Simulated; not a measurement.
# SiO2 (P3_221): the host for defect calculations, part 2 of 2

Aim: the runs on the perfect crystal SiO2 (P3_221) that a defect calculation needs first.

Plane-wave PAW DFT, PBEsol; relaxation of the defect-free supercell in its symmetry (the session's first sound run).

So far: Set-up; Defect free supercell relaxed in its symmetry.

## (3) Defect free supercell relaxed from displaced atoms

This step: plane-wave PAW DFT, PBEsol; relaxation of the defect-free supercell from random displacements, a test of the host's stability.

pristine.rattled/input.yaml reads:

```yaml
crystal:
  lattice:
    - [-2.4739933345, 4.2850821529, 5.4412392106]
    - [4.947986669, 0.0, 5.4412392106]
    - [4.947986669, 8.5701643059, 0.0]
  atoms:
    - { symbol: Si, position: [0.4018538219, 0.9314795114, 0.0342602443] }
    - { symbol: Si, position: [0.9018538219, 0.4314795114, 0.2842602443] }
    - { symbol: Si, position: [0.0, 0.0, 0.2648128447] }
    - { symbol: Si, position: [0.5, 0.5, 0.0148128447] }
    - { symbol: Si, position: [0.0981461781, 0.5685204886, 0.450926911] }
    - { symbol: Si, position: [0.5981461781, 0.0685204886, 0.200926911] }
    - { symbol: O, position: [0.067631828, 0.4801746594, 0.3327165688] }
    - { symbol: O, position: [0.567631828, 0.9801746594, 0.0827165688] }
    - { symbol: O, position: [0.0740374276, 0.8071023931, 0.3901773878] }
    - { symbol: O, position: [0.5740374276, 0.3071023931, 0.1401773878] }
    - { symbol: O, position: [0.1800404755, 0.0344326785, 0.116251178] }
    - { symbol: O, position: [0.6800404755, 0.5344326785, 0.366251178] }
    - { symbol: O, position: [0.3199595245, 0.4655673215, 0.473487755] }
    - { symbol: O, position: [0.8199595245, 0.9655673215, 0.223487755] }
    - { symbol: O, position: [0.4259625724, 0.6928976069, 0.0807472981] }
    - { symbol: O, position: [0.9259625724, 0.1928976069, 0.3307472981] }
    - { symbol: O, position: [0.432368172, 0.0198253406, 0.3566198124] }
    - { symbol: O, position: [0.932368172, 0.5198253406, 0.1066198124] }
    - { symbol: Si, position: [0.4018538219, 0.9314795114, 0.5342602443] }
    - { symbol: Si, position: [0.9018538219, 0.4314795114, 0.7842602443] }
    - { symbol: Si, position: [0.0, 0.0, 0.7648128447] }
    - { symbol: Si, position: [0.5, 0.5, 0.5148128447] }
    - { symbol: Si, position: [0.0981461781, 0.5685204886, 0.950926911] }
    - { symbol: Si, position: [0.5981461781, 0.0685204886, 0.700926911] }
    - { symbol: O, position: [0.067631828, 0.4801746594, 0.8327165688] }
    - { symbol: O, position: [0.567631828, 0.9801746594, 0.5827165688] }
    - { symbol: O, position: [0.0740374276, 0.8071023931, 0.8901773878] }
    - { symbol: O, position: [0.5740374276, 0.3071023931, 0.6401773878] }
    - { symbol: O, position: [0.1800404755, 0.0344326785, 0.6162511779] }
    - { symbol: O, position: [0.6800404755, 0.5344326785, 0.866251178] }
    - { symbol: O, position: [0.3199595245, 0.4655673215, 0.973487755] }
    - { symbol: O, position: [0.8199595245, 0.9655673215, 0.723487755] }
    - { symbol: O, position: [0.4259625724, 0.6928976069, 0.5807472981] }
    - { symbol: O, position: [0.9259625724, 0.1928976069, 0.8307472981] }
    - { symbol: O, position: [0.432368172, 0.0198253406, 0.8566198124] }
    - { symbol: O, position: [0.932368172, 0.5198253406, 0.6066198124] }
basis:
  ecutwfc: 420
  xc_grid: 2
hamiltonian:
  xc: pbesol
kpoints:
  mp_grid: { grid: [1, 1, 1] }
scf:
  occupations: { method: fermi_dirac, width: 0.01 }
  max_iter: 100
  lower_state_search: "off"
output:
  forces: true
relax:
  f_tol: 0.015
  max_steps: 120
  random_displacement: { amplitude: 0.06, seed: 87 }
checkpoint:
  write: "../pristine.rattled.run"
  compress: false
  write_wavefunctions: false
  write_every: 100000
```

Run with:

```bash
$ dft run input.yaml --threads 4 --pin off --max-ram 9420MiB --backend cpu --events-out ev --progress --plain --runs-dir out
```

Numbers of over 12 decimals in the logs are rounded to 6 here.

Output:

```text
[...]
Crystal: 36 atoms, lattice volume = 461.472 Å³
Basis set: ecut = 420 eV, 8991 PW (Γ), exchange–correlation on 100×100×144 points (8 copies of the dense FFT grid, shifted against one another)
Bands: 132, of which v1, the nominal top of the filled ones, is band 96 counted from 1 (95 counted from 0)
Symmetry: 1 space group operations
k-points: 1
[...]
SCF iter   1: F=—  HF=-20957.209622 eV  |F-HF|=—  |Δ(HF+E_count)|=         —  Δρ=1.22e-2  dr2=5.14e-1  ethr=1.77e-3  ⟨swp⟩=7.0  Hψ=638  notcnv=0  defer=16
[...]
SCF iter   6: F=-20957.065853 eV  HF=-20957.065850 eV  |F-HF|=3.02e-6  |Δ(HF+E_count)|=   3.44e-5  Δρ=1.63e-5  dr2=1.43e-6  ethr=2.93e-9  ⟨swp⟩=4.0  Hψ=420  notcnv=0
SCF 1 converged in 6 iterations: F = -20957.065853 eV  dr2 = 1.43e-6
[...]
relax step   1: F+E_penalty+E_count = -20957.06585268 eV  Δ(F+E_penalty+E_count) = +0.000e0 eV  max|allowed force component| = 4.077e0 eV/Å  Δτ_max = 0.0000 Å  (6 SCF iters, dr2 threshold 5.63e-6 eV, accepted)
[...]
relax step   2: F+E_penalty+E_count = -20958.29868163 eV  Δ(F+E_penalty+E_count) = -1.233e0 eV  max|allowed force component| = 2.447e0 eV/Å  Δτ_max = 0.0399 Å  (5 SCF iters, dr2 threshold 1.00e-4 eV, accepted)
relax step   3: F+E_penalty+E_count = -20959.19228778 eV  Δ(F+E_penalty+E_count) = -8.936e-1 eV  max|allowed force component| = 9.560e-2 eV/Å  Δτ_max = 0.0653 Å  (6 SCF iters, dr2 threshold 1.00e-4 eV, accepted)
relax step   4: F+E_penalty+E_count = -20959.10421871 eV  Δ(F+E_penalty+E_count) = +8.807e-2 eV  max|allowed force component| = 4.213e-1 eV/Å  Δτ_max = 0.1168 Å  (8 SCF iters, dr2 threshold 5.71e-7 eV, rejected (line search))
relax step   5: F+E_penalty+E_count = -20959.19476058 eV  Δ(F+E_penalty+E_count) = -2.473e-3 eV  max|allowed force component| = 3.682e-2 eV/Å  Δτ_max = 0.0166 Å  (8 SCF iters, accepted)
relax step   6: F+E_penalty+E_count = -20959.19517933 eV  Δ(F+E_penalty+E_count) = -4.188e-4 eV  max|allowed force component| = 1.967e-2 eV/Å  Δτ_max = 0.0334 Å  (7 SCF iters, accepted)
relax step   7: F+E_penalty+E_count = -20959.19552130 eV  Δ(F+E_penalty+E_count) = -3.420e-4 eV  max|allowed force component| = 1.605e-2 eV/Å  Δτ_max = 0.0198 Å  (7 SCF iters, accepted)
relax step   8: F+E_penalty+E_count = -20959.19492754 eV  Δ(F+E_penalty+E_count) = +5.938e-4 eV  max|allowed force component| = 2.268e-2 eV/Å  Δτ_max = 0.0172 Å  (7 SCF iters, rejected (line search))
SCF iter   1: F=—  HF=-20959.196370 eV  |F-HF|=—  |Δ(HF+E_count)|=         —  Δρ=9.74e-4  dr2=3.04e-3  ethr=1.67e-5  ⟨swp⟩=3.0  Hψ=263  notcnv=0  defer=32
[...]
SCF iter   7: F=-20959.195754 eV  HF=-20959.195754 eV  |F-HF|=9.68e-10  |Δ(HF+E_count)|=   2.41e-9  Δρ=1.89e-6  dr2=1.19e-8  ethr=5.21e-11  ⟨swp⟩=4.0  Hψ=400  notcnv=0
SCF 9 converged in 7 iterations: F = -20959.195754 eV  dr2 = 1.19e-8
relax step   9: F+E_penalty+E_count = -20959.19575449 eV  Δ(F+E_penalty+E_count) = -2.332e-4 eV  max|allowed force component| = 7.769e-3 eV/Å  Δτ_max = 0.0059 Å  (7 SCF iters, accepted)
SCF converged after 7 iterations
Free energy (F): -20959.195754 eV
[...]
Internal energy: -20959.195754 eV  (E = F + TS)
E sigma→0 (E₀):  -20959.195754 eV
Fermi energy:    5.067656 eV
[...]
--- Forces (eV/Å), atoms counted from 1 ---
  atom   1  Si    -0.00189688     0.00032112    -0.00043103
  atom   2  Si    -0.00193102     0.00236641    -0.00065425
  atom   3  Si     0.00209264     0.00253104     0.00164147
  atom   4  Si    -0.00010174    -0.00094237    -0.00054701
  atom   5  Si     0.00034487    -0.00119269    -0.00022055
  atom   6  Si     0.00391913    -0.00272077    -0.00287236
  atom   7  O     -0.00023610     0.00203742    -0.00072608
  atom   8  O      0.00173322     0.00005130     0.00162598
  atom   9  O      0.00056654     0.00010972     0.00121544
  atom  10  O      0.00086854    -0.00205021    -0.00091958
  atom  11  O     -0.00008155    -0.00086316     0.00199323
  atom  12  O     -0.00205331    -0.00247349     0.00313257
  atom  13  O      0.00030823     0.00199155     0.00020622
  atom  14  O     -0.00076380     0.00110920     0.00055145
  atom  15  O      0.00238827    -0.00003689     0.00057183
  atom  16  O     -0.00344771    -0.00307478    -0.00016470
  atom  17  O     -0.00257690     0.00073262     0.00118141
  atom  18  O     -0.00110014    -0.00158763     0.00107948
  atom  19  Si     0.00110208    -0.00293914     0.00126392
  atom  20  Si     0.00283879     0.00000371     0.00345377
  atom  21  Si    -0.00096176    -0.00070129    -0.00063337
  atom  22  Si     0.00277948    -0.00042389    -0.00018698
  atom  23  Si    -0.00405237     0.00149707    -0.00231757
  atom  24  Si    -0.00164015     0.00382053    -0.00171040
  atom  25  O     -0.00023227    -0.00203681    -0.00095478
  atom  26  O     -0.00215370     0.00177884     0.00029370
  atom  27  O      0.00428303    -0.00096305     0.00323816
  atom  28  O     -0.00158438    -0.00012467    -0.00002163
  atom  29  O      0.00064204     0.00088942    -0.00045952
  atom  30  O     -0.00272763     0.00045274     0.00122434
  atom  31  O      0.00119057    -0.00004227    -0.00228110
  atom  32  O      0.00495147    -0.00346476    -0.00209315
  atom  33  O      0.00324663     0.00007408    -0.00086675
  atom  34  O     -0.00776861    -0.00071051    -0.00418803
  atom  35  O      0.00108369     0.00498112    -0.00087863
  atom  36  O      0.00097110     0.00160568     0.00045270
  max |Σ_I F_I| component: 5.17e-6 eV/Å
--- Relaxed structure (9 steps of the walk, 7 accepted, 0 SCFs on fresh bases) ---
  F+E_penalty+E_count = -20959.19575449 eV   max|allowed force component| = 7.769e-3 eV/Å
  atoms:
    - { symbol: Si, position: [0.401479, 0.930714, 0.033947] }
    - { symbol: Si, position: [0.901554, 0.430684, 0.283957] }
    - { symbol: Si, position: [-0.000202, -0.001563, 0.264552] }
    - { symbol: Si, position: [0.499893, 0.498486, 0.014450] }
    - { symbol: Si, position: [0.097931, 0.567735, 0.450952] }
    - { symbol: Si, position: [0.597878, 0.067797, 0.200969] }
    - { symbol: O, position: [0.067069, 0.478798, 0.333180] }
    - { symbol: O, position: [0.566942, 0.978680, 0.083327] }
    - { symbol: O, position: [0.076026, 0.806103, 0.389584] }
    - { symbol: O, position: [0.576269, 0.306124, 0.139409] }
    - { symbol: O, position: [0.178852, 0.032318, 0.115395] }
    - { symbol: O, position: [0.678976, 0.532356, 0.365407] }
    - { symbol: O, position: [0.318554, 0.463433, 0.475373] }
    - { symbol: O, position: [0.818422, 0.963345, 0.225501] }
    - { symbol: O, position: [0.425351, 0.692498, 0.078837] }
    - { symbol: O, position: [0.925346, 0.192466, 0.328946] }
    - { symbol: O, position: [0.431460, 0.021458, 0.356610] }
    - { symbol: O, position: [0.931595, 0.521163, 0.106624] }
    - { symbol: Si, position: [0.401500, 0.930842, 0.533942] }
    - { symbol: Si, position: [0.901513, 0.430715, 0.783957] }
    - { symbol: Si, position: [-0.000174, -0.001459, 0.764556] }
    - { symbol: Si, position: [0.499867, 0.498526, 0.514506] }
    - { symbol: Si, position: [0.097890, 0.567795, 0.950970] }
    - { symbol: Si, position: [0.597879, 0.067911, 0.700964] }
    - { symbol: O, position: [0.066991, 0.478792, 0.833251] }
    - { symbol: O, position: [0.566947, 0.978985, 0.583217] }
    - { symbol: O, position: [0.076085, 0.806127, 0.889529] }
    - { symbol: O, position: [0.576017, 0.306277, 0.639622] }
    - { symbol: O, position: [0.178905, 0.032491, 0.615418] }
    - { symbol: O, position: [0.678898, 0.532536, 0.865279] }
    - { symbol: O, position: [0.318525, 0.463407, 0.975378] }
    - { symbol: O, position: [0.818509, 0.963482, 0.725402] }
    - { symbol: O, position: [0.425417, 0.692632, 0.578781] }
    - { symbol: O, position: [0.925250, 0.192518, 0.829025] }
    - { symbol: O, position: [0.431546, 0.021281, 0.856600] }
    - { symbol: O, position: [0.931652, 0.521016, 0.606595] }
```

The job ended after 9.5 s (4 threads of Arm Neoverse V2, shared host; peak memory 0.51 GiB).

Step by step:

```
step  energy less that of the first step (eV)  largest force component (eV/Å)
   1                                   0.0000                          4.0769
   2                                  -1.2328                          2.4472
   3                                  -2.1264                          0.0956
   4                                  -2.0384                          0.4213
   5                                  -2.1289                          0.0368
   6                                  -2.1293                          0.0197
   7                                  -2.1297                          0.0160
   8                                  -2.1291                          0.0227
   9                                  -2.1299                          0.0078
```

Relaxation steps 4, 8 were tried and not accepted.

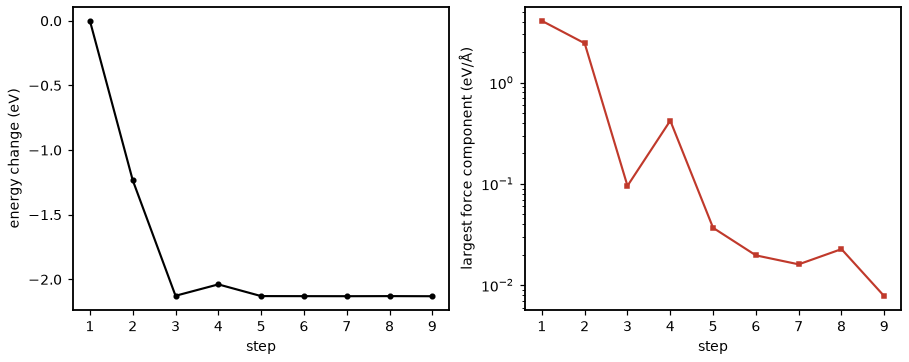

Energy and largest force along the relaxation.

The atoms that moved most (Å, from the sites as typed, ahead of the random displacement, the mean shift of all atoms taken out):

```
atom      dx      dy      dz  length
 O14   0.007   0.014  -0.013   0.020
 O32   0.007   0.013  -0.012   0.019
 O31   0.007   0.013  -0.012   0.019
 O13   0.007   0.013  -0.012   0.019
 O17   0.015  -0.001   0.011   0.018
 O10  -0.010   0.006   0.014   0.018
 O35   0.014  -0.001   0.011   0.017
 O33  -0.005  -0.016   0.003   0.017
```

Final coordinates:

```xyz
36
Lattice="-2.4740 4.2851 5.4412 4.9480 0.0000 5.4412 4.9480 8.5702 0.0000" Properties=species:S:1:pos:R:3 pbc="T T T"
Si    3.7799    2.0113    7.2488
Si    1.3056    6.2968    7.2490
Si    1.3018    2.2664   -0.0096
Si    1.3013    2.2659    5.4324
Si    4.7982    4.2844    3.6220
Si   -0.1493    4.2843    3.6221
O     3.8517    3.1428    2.9702
O     3.8522    3.1435    8.4101
O     5.7282    3.6646    4.7999
O     0.7788    3.6641    4.8013
O     0.2884    1.7553    1.1490
O     2.7623    6.0411    6.5911
O     3.8571    5.4391    4.2550
O     3.8576    5.4396    9.6950
O     2.7642    2.4983    6.0825
O     0.2906    6.7843    6.0823
O     0.8032    4.9050    2.4644
O     0.8015    4.9057    7.9048
Si    6.2544    6.2964    7.2496
Si    3.7798   10.5817    7.2490
Si    3.7762    6.5516   -0.0089
Si    3.7758    6.5514    5.4325
Si    7.2727    8.5694    3.6221
Si    2.3252    8.5693    3.6227
O     6.3262    7.4282    2.9697
O     6.3271    7.4277    8.4118
O     8.2018    7.9494    4.8003
O     3.2552    7.9499    4.8008
O     2.7632    6.0409    1.1503
O     5.2368   10.3247    6.5917
O     6.3311    9.7241    4.2547
O     6.3316    9.7242    9.6962
O     5.2385    6.7832    6.0836
O     2.7655   11.0697    6.0820
O     3.2761    9.1904    2.4639
O     3.2745    9.1908    7.9043
```

The relaxation ends 59 meV an atom lower than the displaced start, with a largest force component of 0.0078 eV/Å.

## (4) Host on a dense mesh

This step: plane-wave PAW DFT, PBEsol; single point of the defect-free host, a test of the k-point sampling.

System of this step: SiO2 (P3_221). Symmetry: P3_221, No. 154, trigonal system. Conventional cell: a = 4.948 Å, b = 4.948 Å, c = 5.441 Å, α = 90.00°, β = 90.00°, γ = 120.00°. Nearest to Si lie 4 O at 1.62 Å. O has 2 Si at 1.62 Å nearest. Farther neighbours and most contacts between anions are not listed.

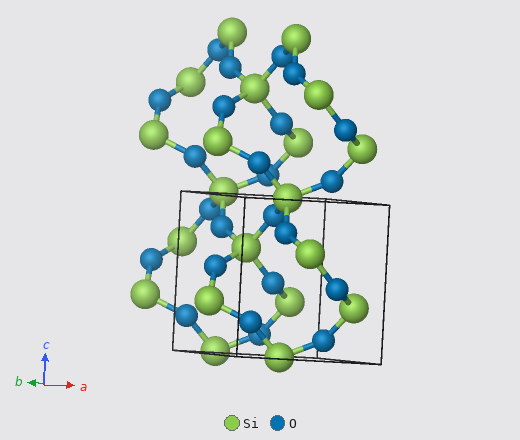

The cell of this step (silicon green, oxygen blue). 1×2×2 cells are drawn. Some periodic images of atoms are drawn too.

dense/input.yaml reads:

```yaml
crystal:
  lattice:
    - [4.947986669, 0.0, 0.0]
    - [-2.4739933345, 4.2850821529, 0.0]
    - [0.0, 0.0, 5.4412392106]
  atoms:
    - { symbol: Si, position: [0.0, 0.4703743106, 0.3333333333] }
    - { symbol: Si, position: [0.5296256894, 0.5296256894, 0.0] }
    - { symbol: Si, position: [0.4703743106, 0.0, 0.6666666667] }
    - { symbol: O, position: [0.1456077969, 0.7330649655, 0.5478064873] }
    - { symbol: O, position: [0.5874571686, 0.8543922031, 0.8811398207] }
    - { symbol: O, position: [0.2669350345, 0.4125428314, 0.214473154] }
    - { symbol: O, position: [0.4125428314, 0.2669350345, 0.785526846] }
    - { symbol: O, position: [0.8543922031, 0.5874571686, 0.1188601793] }
    - { symbol: O, position: [0.7330649655, 0.1456077969, 0.4521935127] }
basis:
  ecutwfc: 420
  xc_grid: 2
hamiltonian:
  xc: pbesol
kpoints:
  mp_grid: { grid: [7, 7, 5] }
scf:
  occupations: { method: fermi_dirac, width: 0.01 }
  max_iter: 100
  lower_state_search: "off"
checkpoint:
  write: "../dense.run"
  compress: false
  write_wavefunctions: false
  write_every: 100000
```

Output:

```text
[...]
Crystal: 9 atoms, lattice volume = 115.368 Å³
Basis set: ecut = 420 eV, 2221 PW (Γ), exchange–correlation on 72×72×80 points (8 copies of the dense FFT grid, shifted against one another)
Bands: 33, of which v1, the nominal top of the filled ones, is band 24 counted from 1 (23 counted from 0)
Symmetry: 6 space group operations
[...]
k-points: 32 of 245 (time reversal used)
[...]
SCF iter   1: F=—  HF=-5239.876601 eV  |F-HF|=—  |Δ(HF+E_count)|=         —  Δρ=1.20e-2  dr2=1.26e-1  ethr=1.77e-3  ⟨swp⟩=7.0  Hψ=5564  notcnv=0
[...]
SCF iter   3: F=—  HF=-5239.841488 eV  |F-HF|=—  |Δ(HF+E_count)|=   4.44e-4  Δρ=7.64e-4  dr2=4.33e-4  ethr=2.26e-6  ⟨swp⟩=2.1  Hψ=1786  notcnv=0  defer=46
automatic band count: iteration 3 solves 32 bands in place of 33: the levels show a gap, and the empty bands left out lie too high to hold charge; the band table lists the bands solved (type scf.n_extra_bands for more)
SCF iter   4: F=—  HF=-5239.841727 eV  |F-HF|=—  |Δ(HF+E_count)|=   2.40e-4  Δρ=2.48e-4  dr2=5.39e-5  ethr=9.02e-7  ⟨swp⟩=2.8  Hψ=1579  notcnv=0  defer=46
[...]
SCF iter   6: F=-5239.841763 eV  HF=-5239.841763 eV  |F-HF|=7.88e-8  |Δ(HF+E_count)|=   3.66e-6  Δρ=4.34e-6  dr2=2.89e-8  ethr=2.08e-10  ⟨swp⟩=1.6  Hψ=2887  notcnv=0
SCF 1 converged in 6 iterations: F = -5239.841763 eV  dr2 = 2.89e-8
[...]
SCF converged after 6 iterations
Free energy (F): -5239.841763 eV
[...]
Internal energy: -5239.841763 eV  (E = F + TS)
E sigma→0 (E₀):  -5239.841763 eV
Fermi energy:    5.144334 eV
[...]
```

The job ended after 2.1 s (4 threads; peak memory 0.39 GiB).

## (5) Defect free supercell at the zone centre

System of this step: SiO2 (P3_221). Symmetry: P3_221, No. 154, trigonal system. Conventional cell: a = 4.948 Å, b = 4.948 Å, c = 5.441 Å, α = 90.00°, β = 90.00°, γ = 120.00°. Nearest to Si lie 4 O at 1.62 Å. O has 2 Si at 1.62 Å nearest. Nearest to O lie 2 Si at 1.62 Å. O has 2 Si at 1.62 Å nearest. Farther neighbours and most contacts between anions are not listed.

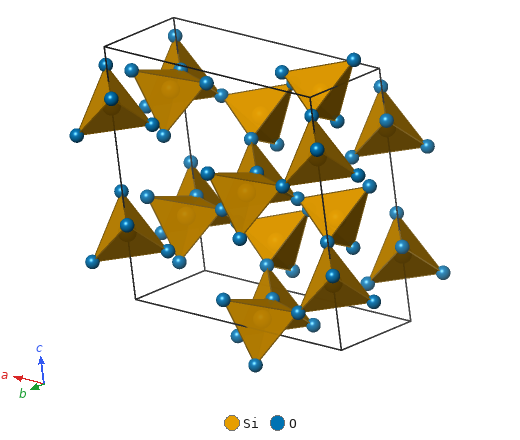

The cell of this step (silicon orange, oxygen blue). Some periodic images of atoms are drawn too.

pristine.sampling_gamma/input.yaml, as its differences from pristine.rattled/input.yaml of step 3:

```diff
@@ -53,10 +53,4 @@
   lower_state_search: "off"
-output:
-  forces: true
-relax:
-  f_tol: 0.015
-  max_steps: 120
-  random_displacement: { amplitude: 0.06, seed: 87 }
 checkpoint:
-  write: "../pristine.rattled.run"
+  write: "../pristine.sampling_gamma.run"
   compress: false
```

Output:

```text
[...]
Crystal: 36 atoms, lattice volume = 461.472 Å³
Basis set: ecut = 420 eV, 8991 PW (Γ), exchange–correlation on 100×100×144 points (8 copies of the dense FFT grid, shifted against one another)
Bands: 132, of which v1, the nominal top of the filled ones, is band 96 counted from 1 (95 counted from 0)
Symmetry: 4 space group operations
[...]
k-points: 1
[...]
SCF iter   1: F=—  HF=-20959.326374 eV  |F-HF|=—  |Δ(HF+E_count)|=         —  Δρ=1.19e-2  dr2=4.87e-1  ethr=1.77e-3  ⟨swp⟩=6.0  Hψ=593  notcnv=0  defer=10
[...]
SCF iter   7: F=-20959.189677 eV  HF=-20959.189677 eV  |F-HF|=1.11e-7  |Δ(HF+E_count)|=   3.98e-6  Δρ=4.23e-6  dr2=7.11e-8  ethr=5.21e-11  ⟨swp⟩=1.0  Hψ=311  notcnv=0
SCF 1 converged in 7 iterations: F = -20959.189677 eV  dr2 = 7.11e-8
[...]
SCF converged after 7 iterations
Free energy (F): -20959.189677 eV
[...]
Internal energy: -20959.189677 eV  (E = F + TS)
E sigma→0 (E₀):  -20959.189677 eV
Fermi energy:    5.067739 eV
[...]
```

It took 1 s on 4 threads; peak memory 0.5 GiB; 3.4 s of CPU time.

## (6) Outcome

```yaml
supercell_relaxed_in_its_symmetry_less_the_displaced_and_relaxed_one: 0.000 eV
energy_an_atom_at_the_zone_centre_alone_less_that_on_the_dense_mesh: 0.005 eV
```

**Reading.** Step 2: From the first step to the last the energy fell by 0.006 eV, and the largest move was 0.019 Å (O13 and 3 other atoms alike). Step 3: The energy fell by 2.130 eV from the randomly displaced start; against the sites as typed, O14 ends farthest off, by 0.02 Å, once the mean shift is taken out. The displaced cell ends within 0.01 eV of the symmetric one relaxed in its symmetry, so no lower structure shows in this supercell. All at zero temperature.

[Logs are printed without paths, hosts, clocks, repeated set-up lines and the standing remarks that a program may print on its own settings, such as how far it seeks lower states.]

[Hosts, paths, dates, database ids (printed as entryN), source tags and the programs' standing remarks are cut or masked in the printed files.]

[Runs of the host that timed out are not shown.]

[For some hosts the program warned that the k-mesh of the response run may be too coarse for force constants and the static dielectric constant; such warnings are not always shown.]
